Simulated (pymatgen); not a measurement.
# What a change of the lattice constants does to the lines of LiVS₂

LiVS₂ (space group P3̄m1, No. 164); a = 3.380 Å and c = 6.138 Å. Kinematic patterns for Cu Kα radiation (1.5418 Å), computed for this cell and for copies with all axes scaled by −2.0 % and +0.5 %.

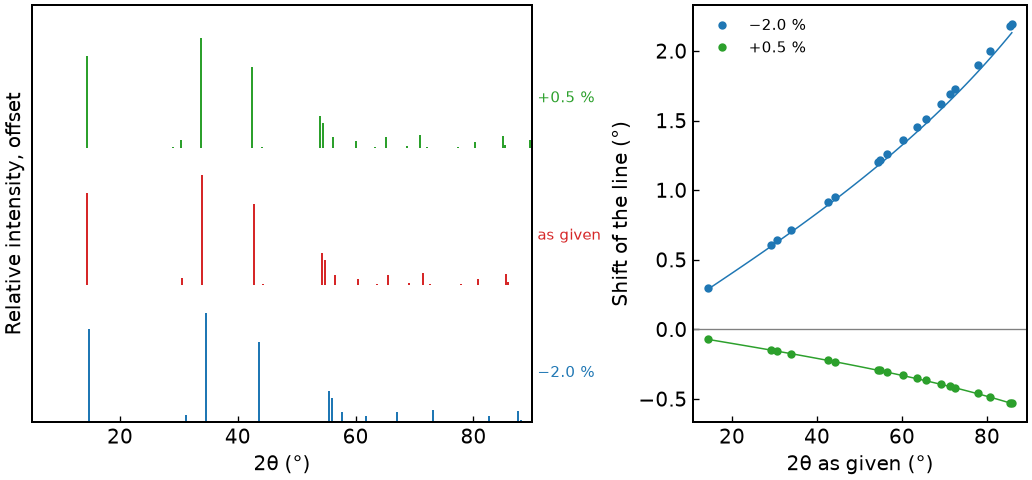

When every axis shrinks by 2.0 %, (001) at 14.43° moves by 0.30° and (015) at 85.84° by 2.19°. Differentiating Bragg's law gives Δ(2θ) = −2 tan θ · Δd/d (the curves on the right), so the same strain shifts lines at high angles most. That's why lattice constants are best taken from them.

Measured cost of the runs behind these results (pymatgen, X-ray powder pattern, LiVS2): 3 runs, 1.4 s each, on 1 thread of Arm Neoverse V1, shared host.
